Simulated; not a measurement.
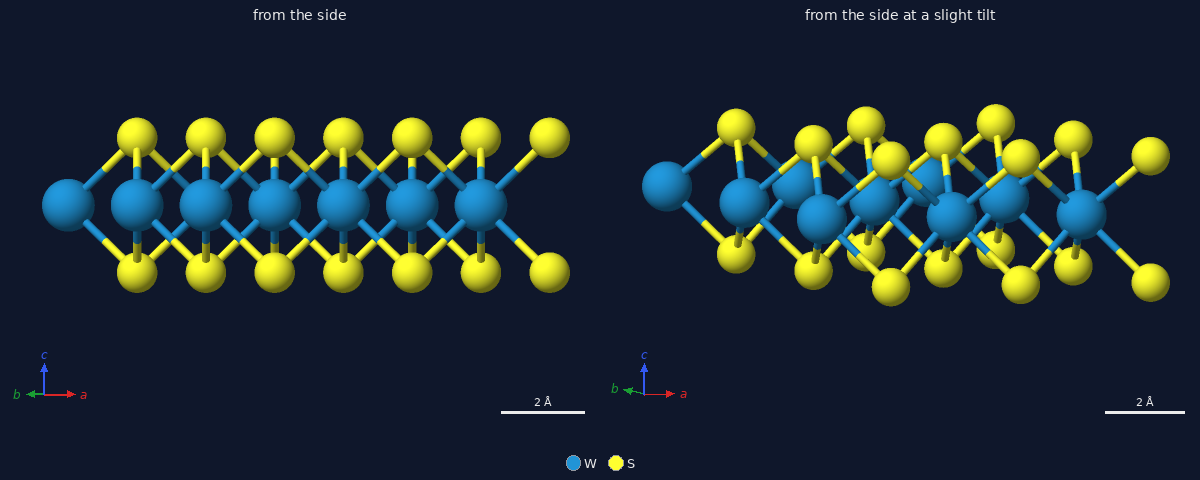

A ball-and-stick picture of a periodic sheet, seen from the side and from the side at a slight tilt. The surface normal points up in side views; the vacuum is left out. 3×3 cells are drawn in the plane, with atoms at the edges repeated.

The cell holds 1 W, 2 S.

What do the upper and lower surfaces expose?

Answer. The top face ends in S, the bottom face in S. The two faces are alike.

What is its extent along the surface normal?

Answer. About 3.3 Å from the lowest to the highest atom.

Give the sequence of planes from the top.

Answer. Three planes: S / W / S.

How are the atoms bonded?

Answer. About every W there are six S in a trigonal prismatic arrangement at about 2.5 Å. S is linked to three W in a trigonal pyramidal arrangement at about 2.5 Å. Not all metal-metal contacts are counted. The bonds build WS2 layers parallel to the surface.

The model was built from a structure listed in the Materials Project. The cell was then strained or its atoms displaced on purpose. It went into a calculation with the program.

At this level of theory the run's own cell isn't at rest (stretched, at -7 GPa and forces up to 2.3 eV/Å), so its distances can differ from those at equilibrium, the more so the softer the solid.

Timing: the PBEsol+D3(BJ) single point behind this (3 atoms in its input) needed 10 s of wall time on one thread of Arm Neoverse V1, with a peak memory of 0.38 GiB. Command: `dft run input.yaml --threads 1 --pin off --max-ram 2560MiB --backend cpu --events-out ev --progress --plain --runs-dir out`. The host was shared, and the program was a development build.
